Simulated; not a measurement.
**C$_{3}$H$_{7}$Si: molecular dynamics**

System: C$_{3}$H$_{7}$Si, multiplicity 2.
Method: UKS r2SCAN-rvv10/def2-SVP.

The geometry comes from this level: PBE0-D4/def2-TZVP. Figures and captions count atoms from 1; the log counts them from 0 in places.

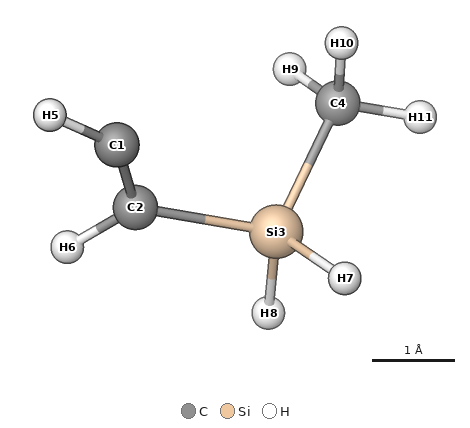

**Figure 1.** The structure as given in the input (ball-and-stick view, seen at a tilt; atoms are numbered from 1 in the order of the input).

The input:
```yaml
crystal:
  periodic: [false, false, false]
  atoms:
    - {symbol: C, position_ang: [0.862510, 1.900400, -0.586122]}
    - {symbol: C, position_ang: [-0.013707, 1.435104, 0.256102]}
    - {symbol: Si, position_ang: [0.003409, -0.357122, 0.822495]}
    - {symbol: C, position_ang: [-0.294873, -1.516717, -0.611034]}
    - {symbol: H, position_ang: [1.116793, 2.821740, -1.092669]}
    - {symbol: H, position_ang: [-0.797023, 2.097808, 0.645915]}
    - {symbol: H, position_ang: [1.311933, -0.662017, 1.461379]}
    - {symbol: H, position_ang: [-1.062184, -0.515758, 1.851173]}
    - {symbol: H, position_ang: [-1.266614, -1.324083, -1.070954]}
    - {symbol: H, position_ang: [0.475092, -1.377973, -1.373432]}
    - {symbol: H, position_ang: [-0.270034, -2.558382, -0.282252]}
basis:
  gaussian: {orbitals: def2-SVP}
magnetization: {spin_polarized: true, initial_magnetization: 1}
hamiltonian: {xc: {name: r2SCAN}, dispersion: rvv10}
md: {timestep: 1 fs, n_steps: 30, ensemble: nve, temperature: 500, initial_velocities: maxwell_boltzmann, seed: 554}
```

Launch command:
```bash
dft run in.yaml --threads 4 --pin off --events-out ev --progress --plain --max-ram 10444MiB
```

What the program printed:
```
Functional definition: r2SCAN+rVV10
  name "r2SCAN+rVV10"
  cite "Furness, Kaplan, Ning, Perdew & Sun, J. Phys. Chem. Lett. 11, 8208 (2020) doi:10.1021/acs.jpclett.0c02405"
  cite "Furness, Kaplan, Ning, Perdew & Sun, J. Phys. Chem. Lett. 11, 9248 (2020) doi:10.1021/acs.jpclett.0c03077"
  cite "Vydrov & Van Voorhis, J. Chem. Phys. 133, 244103 (2010) doi:10.1063/1.3521275"
  cite "Sabatini, Gorni & de Gironcoli, Phys. Rev. B 87, 041108(R) (2013) doi:10.1103/PhysRevB.87.041108"
  cite "Ning et al., Phys. Rev. B 106, 075422 (2022) doi:10.1103/PhysRevB.106.075422"
  parent "r2scan"
  parameter k0 = 0.174
  parameter k1 = 0.065
  parameter a1 = 4.9479
  exchange = r2scan_x(k0 = k0, k1 = k1, a1 = a1)
  correlation = r2scan_c + rvv10(11.95, 0.0093)
1076 factors; their error is unknown
mean field evaluation 1: about -11082.2527 eV, gradient 4.1e1 eV
mean field evaluation 2: about -11076.8757 eV, gradient 5.0e1 eV
mean field evaluation 4: about -11090.8202 eV, gradient 5.2e0 eV
mean field evaluation 8: about -11090.9708 eV, gradient 1.6e-1 eV
mean field evaluation 16: about -11090.9101 eV, gradient 1.6e-3 eV
mean field -11090.91013856 eV, -407.5834299031 hartree, gradient 5.0e-5 eV, S^2 0.765820; 0 other end points of the search recorded, 0 dependent functions left out
the calculation of the forces begins
reference -11090.91015020 eV, -407.5834303310 hartree; 20, 19 occupied and 75, 76 virtual orbitals, 1076 factors
md step     0: t =     0.00 fs  T =   500.0 K  F+E_penalty+E_count = -11090.91013856 eV  E_kin = 0.581670 eV  conserved = -11090.32846856 eV  (34 SCF iters)
these checks for a lower state are left out or cut short: starts, cluster_reference, orbital_swaps, neighbouring_geometries, increment
1076 factors; their error is unknown
mean field -11090.85855019 eV, -407.5815340657 hartree, gradient 2.2e-5 eV, S^2 0.767349; 0 other end points of the search recorded, 0 dependent functions left out
the calculation of the forces begins
reference -11090.85856181 eV, -407.5815344927 hartree; 20, 19 occupied and 75, 76 virtual orbitals, 1076 factors
md step     1: t =     1.00 fs  T =   457.4 K  F+E_penalty+E_count = -11090.85855019 eV  E_kin = 0.532057 eV  conserved = -11090.32649299 eV  (39 SCF iters)
[... from here on the SCF iterations and repeated set-up lines of each step are left out, up to the last step ...]
md step     2: t =     2.00 fs  T =   352.4 K  F+E_penalty+E_count = -11090.72986110 eV  E_kin = 0.409970 eV  conserved = -11090.31989101 eV  (40 SCF iters)
md step     3: t =     3.00 fs  T =   264.4 K  F+E_penalty+E_count = -11090.62312055 eV  E_kin = 0.307553 eV  conserved = -11090.31556731 eV  (40 SCF iters)
md step     4: t =     4.00 fs  T =   245.3 K  F+E_penalty+E_count = -11090.60288334 eV  E_kin = 0.285363 eV  conserved = -11090.31752055 eV  (41 SCF iters)
md step     5: t =     5.00 fs  T =   274.9 K  F+E_penalty+E_count = -11090.64193560 eV  E_kin = 0.319807 eV  conserved = -11090.32212861 eV  (40 SCF iters)
md step     6: t =     6.00 fs  T =   297.7 K  F+E_penalty+E_count = -11090.67060766 eV  E_kin = 0.346301 eV  conserved = -11090.32430712 eV  (40 SCF iters)
md step     7: t =     7.00 fs  T =   282.8 K  F+E_penalty+E_count = -11090.65185207 eV  E_kin = 0.328991 eV  conserved = -11090.32286111 eV  (39 SCF iters)
md step     8: t =     8.00 fs  T =   243.5 K  F+E_penalty+E_count = -11090.60308572 eV  E_kin = 0.283284 eV  conserved = -11090.31980156 eV  (41 SCF iters)
md step     9: t =     9.00 fs  T =   214.4 K  F+E_penalty+E_count = -11090.56753522 eV  E_kin = 0.249394 eV  conserved = -11090.31814104 eV  (43 SCF iters)
md step    10: t =    10.00 fs  T =   215.1 K  F+E_penalty+E_count = -11090.56932513 eV  E_kin = 0.250264 eV  conserved = -11090.31906140 eV  (42 SCF iters)
md step    11: t =    11.00 fs  T =   237.4 K  F+E_penalty+E_count = -11090.59650346 eV  E_kin = 0.276168 eV  conserved = -11090.32033529 eV  (40 SCF iters)
md step    12: t =    12.00 fs  T =   267.1 K  F+E_penalty+E_count = -11090.63096150 eV  E_kin = 0.310676 eV  conserved = -11090.32028550 eV  (41 SCF iters)
md step    13: t =    13.00 fs  T =   300.8 K  F+E_penalty+E_count = -11090.67077768 eV  E_kin = 0.349913 eV  conserved = -11090.32086431 eV  (41 SCF iters)
md step    14: t =    14.00 fs  T =   329.2 K  F+E_penalty+E_count = -11090.70603928 eV  E_kin = 0.382963 eV  conserved = -11090.32307660 eV  (41 SCF iters)
md step    15: t =    15.00 fs  T =   328.2 K  F+E_penalty+E_count = -11090.70636687 eV  E_kin = 0.381826 eV  conserved = -11090.32454045 eV  (39 SCF iters)
md step    16: t =    16.00 fs  T =   284.0 K  F+E_penalty+E_count = -11090.65357797 eV  E_kin = 0.330434 eV  conserved = -11090.32314434 eV  (35 SCF iters)
md step    17: t =    17.00 fs  T =   218.3 K  F+E_penalty+E_count = -11090.57298089 eV  E_kin = 0.253932 eV  conserved = -11090.31904859 eV  (39 SCF iters)
md step    18: t =    18.00 fs  T =   183.0 K  F+E_penalty+E_count = -11090.52840803 eV  E_kin = 0.212894 eV  conserved = -11090.31551384 eV  (38 SCF iters)
md step    19: t =    19.00 fs  T =   219.3 K  F+E_penalty+E_count = -11090.57186779 eV  E_kin = 0.255135 eV  conserved = -11090.31673300 eV  (40 SCF iters)
md step    20: t =    20.00 fs  T =   311.2 K  F+E_penalty+E_count = -11090.68427618 eV  E_kin = 0.361994 eV  conserved = -11090.32228244 eV  (38 SCF iters)
md step    21: t =    21.00 fs  T =   391.6 K  F+E_penalty+E_count = -11090.78241609 eV  E_kin = 0.455523 eV  conserved = -11090.32689326 eV  (37 SCF iters)
md step    22: t =    22.00 fs  T =   403.2 K  F+E_penalty+E_count = -11090.79545572 eV  E_kin = 0.469043 eV  conserved = -11090.32641282 eV  (40 SCF iters)
md step    23: t =    23.00 fs  T =   346.9 K  F+E_penalty+E_count = -11090.72612326 eV  E_kin = 0.403588 eV  conserved = -11090.32253543 eV  (40 SCF iters)
md step    24: t =    24.00 fs  T =   265.6 K  F+E_penalty+E_count = -11090.62869943 eV  E_kin = 0.309019 eV  conserved = -11090.31968089 eV  (41 SCF iters)
md step    25: t =    25.00 fs  T =   196.8 K  F+E_penalty+E_count = -11090.54745752 eV  E_kin = 0.228966 eV  conserved = -11090.31849125 eV  (42 SCF iters)
md step    26: t =    26.00 fs  T =   158.7 K  F+E_penalty+E_count = -11090.50241591 eV  E_kin = 0.184631 eV  conserved = -11090.31778486 eV  (43 SCF iters)
md step    27: t =    27.00 fs  T =   159.4 K  F+E_penalty+E_count = -11090.50334473 eV  E_kin = 0.185412 eV  conserved = -11090.31793268 eV  (42 SCF iters)
md step    28: t =    28.00 fs  T =   195.4 K  F+E_penalty+E_count = -11090.54667768 eV  E_kin = 0.227280 eV  conserved = -11090.31939784 eV  (41 SCF iters)
md step    29: t =    29.00 fs  T =   247.8 K  F+E_penalty+E_count = -11090.60995727 eV  E_kin = 0.288283 eV  conserved = -11090.32167396 eV  (41 SCF iters)
these checks for a lower state are left out or cut short: starts, cluster_reference, orbital_swaps, neighbouring_geometries, increment
1076 factors; their error is unknown
mean field -11090.65944746 eV, -407.5742171753 hartree, gradient 1.5e-5 eV, S^2 0.773956; 0 other end points of the search recorded, 0 dependent functions left out
the calculation of the forces begins
reference -11090.65945910 eV, -407.5742176029 hartree; 20, 19 occupied and 75, 76 virtual orbitals, 1076 factors
1076 factors; their error is unknown
mean field evaluation 256: about -11082.4025 eV, gradient 4.0e1 eV
mean field -11090.65944746 eV, -407.5742171753 hartree, gradient 1.6e-5 eV, S^2 0.773956; 1 other end points of the search recorded, 0 dependent functions left out
the calculation of the forces begins
reference -11090.65945910 eV, -407.5742176029 hartree; 20, 19 occupied and 75, 76 virtual orbitals, 1076 factors
md step    30: t =    30.00 fs  T =   288.5 K  F+E_penalty+E_count = -11090.65944746 eV  E_kin = 0.335601 eV  conserved = -11090.32384628 eV  (36 SCF iters)
```

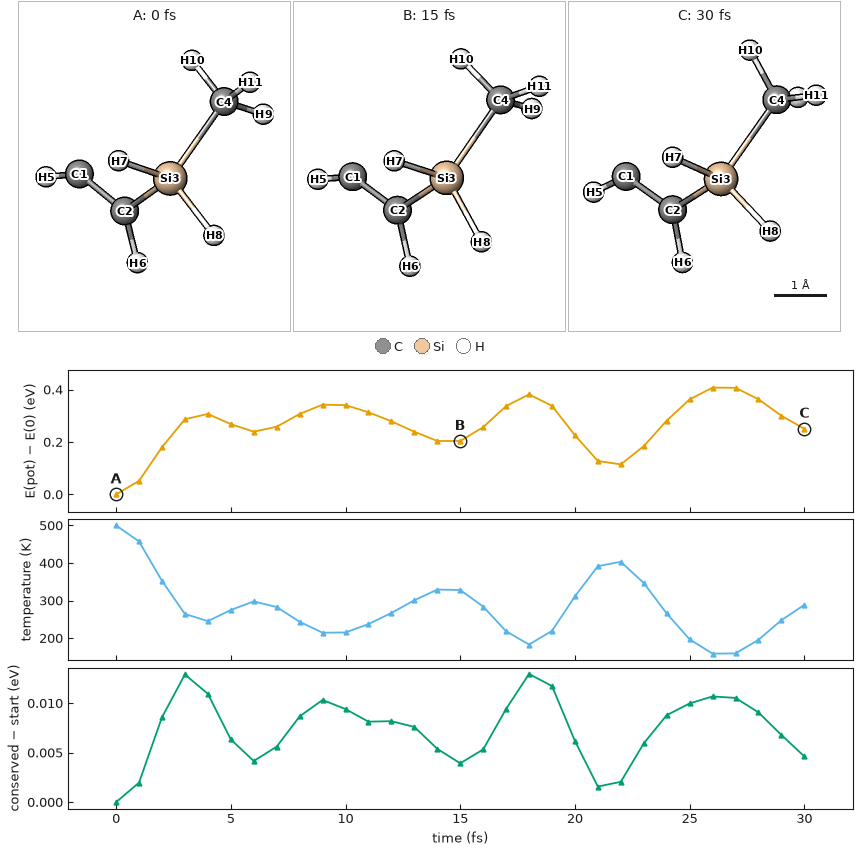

**Figure 2.** Frames of the molecular dynamics (ball-and-stick, seen at a tilt) above the curves, on which the letters mark them. The trajectory kept here has 31 frames over 30 fs. The temperature starts at 500 K, ranges from 159 to 500 K and averages 262 K over the second half. The potential energy ends 0.251 eV above its first value. The conserved quantity stays within 0.013 eV. After an unweighted best fit of the last frame on the first, the root-mean-square displacement is 0.28 Å, and H10 has moved furthest (0.54 Å).

```
Total energy: -11090.65945910 eV, -407.5742176029 hartree
Atom 0 at     0.849234     2.044232    -0.635452 Å, force    -1.059218    -1.261496     1.494928 eV/Å
Atom 1 at     0.041363     1.434290     0.262496 Å, force     1.369023     0.441455    -1.282179 eV/Å
Atom 2 at    -0.003801    -0.368399     0.830488 Å, force     0.530938    -0.771346    -1.056079 eV/Å
Atom 3 at    -0.317701    -1.597397    -0.600480 Å, force     0.604272    -0.833145     0.636177 eV/Å
Atom 4 at     0.984121     3.077912    -0.946347 Å, force     0.032405     0.180552    -0.227650 eV/Å
Atom 5 at    -0.676362     2.097376     0.736564 Å, force    -0.544744     0.455920     0.393322 eV/Å
Atom 6 at     1.313078    -0.795126     1.430966 Å, force    -0.220336     0.237784     0.116508 eV/Å
Atom 7 at    -1.104077    -0.632626     1.787178 Å, force    -0.111383     0.341353     0.284814 eV/Å
Atom 8 at    -0.949682    -1.210611    -1.393431 Å, force    -0.865809     0.034396    -0.065205 eV/Å
Atom 9 at     0.578532    -1.904621    -1.156681 Å, force     0.497099     0.267947     0.167469 eV/Å
Atom 10 at    -0.662750    -2.579567    -0.155937 Å, force    -0.232246     0.906579    -0.462105 eV/Å
Dipole moment:    -0.093025     0.135553    -0.043836 e Å
```

Trajectory as extended XYZ (Å, eV, eV/Å), 9 of the 31 frames kept, from step=0 to step=30:
```
11
Properties=species:S:1:pos:R:3:forces:R:3 step=0 time_fs=0.0 energy=-11090.91014 temperature=500.0
C     0.8625    1.9004   -0.5861    0.5340   0.0287  -0.4315
C    -0.0137    1.4351    0.2561   -0.3307  -0.3916   0.3867
Si    0.0034   -0.3571    0.8225   -0.0233  -0.0169   0.0852
C    -0.2949   -1.5167   -0.6110    0.0294   0.1019   0.1442
H     1.1168    2.8217   -1.0927    0.0986   0.3324  -0.1887
H    -0.7970    2.0978    0.6459   -0.2893   0.2389   0.1431
H     1.3119   -0.6620    1.4614    0.1293  -0.0418   0.0590
H    -1.0622   -0.5158    1.8512   -0.0937  -0.0294   0.0951
H    -1.2666   -1.3241   -1.0710   -0.2799   0.0501  -0.1420
H     0.4751   -1.3780   -1.3734    0.2205   0.0332  -0.2293
H    -0.2700   -2.5584   -0.2823    0.0051  -0.3055   0.0782
11
Properties=species:S:1:pos:R:3:forces:R:3 step=4 time_fs=4.0 energy=-11090.60288 temperature=245.3
C     0.8778    1.9340   -0.6043   -1.3014  -0.4237   1.0216
C    -0.0231    1.4345    0.2697    0.7639   1.2734  -1.0760
Si    0.0001   -0.3741    0.8201   -0.7030   1.1675  -1.2486
C    -0.2981   -1.5315   -0.5933   -0.0619   0.5327  -1.5639
H     1.1352    2.8697   -1.1333   -0.1268  -0.3102   0.2817
H    -0.8270    2.1104    0.7206    0.7237  -0.4977  -0.4729
H     1.2254   -0.6180    1.4420    2.0022  -0.5305   0.8754
H    -0.9712   -0.3737    1.8713   -1.1001  -0.3855   0.8408
H    -1.2158   -1.2242   -1.1713    0.3492  -0.5878   0.6548
H     0.4993   -1.4482   -1.3747   -0.0912   0.1891   0.5571
H    -0.2773   -2.5803   -0.3036   -0.4547  -0.4275   0.1300
11
Properties=species:S:1:pos:R:3:forces:R:3 step=8 time_fs=8.0 energy=-11090.60309 temperature=243.5
C     0.8778    1.9619   -0.6104   -1.6431  -0.9668   1.3828
C    -0.0221    1.4469    0.2700    2.1895   0.1512  -1.9261
Si   -0.0056   -0.3852    0.8133    0.8359   1.1857   1.7443
C    -0.3016   -1.5421   -0.5918    0.3539  -1.4471  -0.0557
H     1.1386    2.8852   -1.1398   -0.0695  -0.0190   0.1798
H    -0.7769    2.0720    0.7408   -0.4263   0.5169   0.1659
H     1.3668   -0.6396    1.5185   -0.8564  -0.0267  -0.5658
H    -1.0120   -0.2896    1.9832    0.2651  -0.5649  -0.7265
H    -1.1389   -1.1994   -1.1936   -0.7771  -0.2163  -0.0299
H     0.5243   -1.4913   -1.3100    0.4962   0.1999   0.0587
H    -0.3465   -2.6455   -0.3092   -0.3681   1.1872  -0.2274
11
Properties=species:S:1:pos:R:3:forces:R:3 step=11 time_fs=11.0 energy=-11090.59650 temperature=237.4
C     0.8646    1.9754   -0.6041   -0.6369  -0.6702   0.4683
C    -0.0051    1.4590    0.2555    0.8511  -0.4641  -0.5883
Si   -0.0075   -0.3892    0.8132    1.0401   1.1472   2.1874
C    -0.3017   -1.5596   -0.5934    0.2176   0.4109  -0.3415
H     1.1331    2.8899   -1.1245    0.0127   0.2421   0.0259
H    -0.7609    2.0766    0.7603   -0.2005   0.3035   0.0224
H     1.4218   -0.6644    1.5368   -1.4796   0.1217  -0.8441
H    -1.0330   -0.2808    2.0137    0.5971  -0.5495  -1.0744
H    -1.1386   -1.2089   -1.2012   -0.3702  -0.0265  -0.1040
H     0.5812   -1.5043   -1.2469    0.1450   0.0330  -0.0232
H    -0.4366   -2.6008   -0.3303   -0.1764  -0.5481   0.2715
11
Properties=species:S:1:pos:R:3:forces:R:3 step=15 time_fs=15.0 energy=-11090.70637 temperature=328.2
C     0.8429    1.9885   -0.5935    1.6893   0.9178  -1.8548
C     0.0228    1.4693    0.2335   -2.1229  -1.2380   2.2812
Si   -0.0054   -0.3892    0.8225    0.3114   0.9859   0.0371
C    -0.3002   -1.5778   -0.5998   -0.5094   0.4743  -0.2656
H     1.1244    2.9184   -1.0957   -0.0775  -0.0615   0.1408
H    -0.7504    2.1088    0.7779    0.5066  -0.3906  -0.4633
H     1.3186   -0.6838    1.4597   -0.0215  -0.0663  -0.0674
H    -0.9951   -0.3387    1.9281   -0.2937  -0.2906   0.0370
H    -1.1669   -1.2271   -1.2177    0.6902   0.0197   0.0952
H     0.6614   -1.5226   -1.1640   -0.6199  -0.3184  -0.0986
H    -0.5756   -2.6081   -0.3237    0.4475  -0.0323   0.1584
11
Properties=species:S:1:pos:R:3:forces:R:3 step=19 time_fs=19.0 energy=-11090.57187 temperature=219.3
C     0.8395    2.0100   -0.6030    1.1819  -0.0247  -1.0612
C     0.0288    1.4642    0.2360   -0.6050  -1.5743   1.1041
Si   -0.0023   -0.3836    0.8315   -1.1078   0.8714  -2.1537
C    -0.3045   -1.5904   -0.6079   -0.5641  -0.4819   1.3070
H     1.1076    2.9525   -1.0531    0.0125   0.4357  -0.1536
H    -0.6891    2.1030    0.7439   -0.6404   0.4432   0.3793
H     1.2333   -0.7196    1.3817    1.9944  -0.4564   0.9682
H    -1.0044   -0.4422    1.8500   -0.9695  -0.0716   0.9336
H    -1.1174   -1.2369   -1.2340   -0.1092   0.3846  -0.6128
H     0.6681   -1.5855   -1.1034    0.0134  -0.3810  -0.6014
H    -0.6494   -2.6253   -0.2927    0.7937   0.8549  -0.1094
11
Properties=species:S:1:pos:R:3:forces:R:3 step=22 time_fs=22.0 energy=-11090.79546 temperature=403.2
C     0.8475    2.0273   -0.6199   -0.1445  -0.6944   0.3816
C     0.0262    1.4481    0.2486    0.5523   0.0876  -0.2865
Si   -0.0030   -0.3765    0.8317   -0.1809  -0.3258  -0.4213
C    -0.3122   -1.6022   -0.6053    0.3587   1.6219   0.1293
H     1.0935    3.0103   -1.0306   -0.1547  -0.0292   0.0304
H    -0.6864    2.1265    0.7414   -0.3214   0.0906   0.2056
H     1.3319   -0.7829    1.4030   -0.2166   0.2143   0.1085
H    -1.0953   -0.5277    1.8707    0.3126   0.1809  -0.1519
H    -1.0758   -1.2132   -1.2939    0.0718   0.0406  -0.1390
H     0.6629   -1.6697   -1.1099   -0.1261  -0.1861  -0.2999
H    -0.6327   -2.5687   -0.2751   -0.1512  -1.0004   0.4432
11
Properties=species:S:1:pos:R:3:forces:R:3 step=26 time_fs=26.0 energy=-11090.50242 temperature=158.7
C     0.8556    2.0425   -0.6372   -1.2239  -1.0397   1.5744
C     0.0283    1.4301    0.2621    0.8003   2.0398  -1.0410
Si   -0.0047   -0.3690    0.8302    0.5097  -1.3729   0.5206
C    -0.3187   -1.6021   -0.6012    0.5567   0.2576  -0.3992
H     1.0531    3.0741   -0.9946   -0.2145  -0.5139   0.1233
H    -0.7083    2.1530    0.7545    0.5340  -0.7257  -0.3188
H     1.4260   -0.8350    1.4427   -1.5428   0.6650  -0.4107
H    -1.1690   -0.6137    1.8743    1.0535   0.4715  -0.7138
H    -1.0084   -1.1852   -1.3785    0.0367  -0.4444   0.5988
H     0.6344   -1.8009   -1.1495   -0.2679   0.2126   0.2760
H    -0.6277   -2.5952   -0.2042   -0.2417   0.4500  -0.2096
11
Properties=species:S:1:pos:R:3:forces:R:3 step=30 time_fs=30.0 energy=-11090.65945 temperature=288.5
C     0.8492    2.0442   -0.6355   -1.0592  -1.2615   1.4949
C     0.0414    1.4343    0.2625    1.3690   0.4415  -1.2822
Si   -0.0038   -0.3684    0.8305    0.5309  -0.7713  -1.0561
C    -0.3177   -1.5974   -0.6005    0.6043  -0.8331   0.6362
H     0.9841    3.0779   -0.9463    0.0324   0.1806  -0.2276
H    -0.6764    2.0974    0.7366   -0.5447   0.4559   0.3933
H     1.3131   -0.7951    1.4310   -0.2203   0.2378   0.1165
H    -1.1041   -0.6326    1.7872   -0.1114   0.3414   0.2848
H    -0.9497   -1.2106   -1.3934   -0.8658   0.0344  -0.0652
H     0.5785   -1.9046   -1.1567    0.4971   0.2679   0.1675
H    -0.6627   -2.5796   -0.1559   -0.2322   0.9066  -0.4621
```

Summary:

| quantity | value |
| --- | --- |
| outcome | finished |
| mean temperature over the second half | 262 K |
| trajectory | 30 steps, 30 fs |
| ensemble | nve |
| temperature in the input | 500 K |
| time step | 1 fs |
| potential energy (last step) | −11090.6595 eV |
| ⟨S²⟩ (last step) | 0.774 |
| SCF solution under orbital rotations (last step) | stable |
| largest force (length of the vector) (last step) | 2.224 eV/Å |
| dipole moment (last step) | 0.82 D |
| hardware | 4 threads of Intel Xeon, 15 GiB of memory available, shared host |
| wall time | 67 s (CPU time 4.2 min) |
| peak memory | 0.26 GiB |

So short a trajectory is not equilibrated.
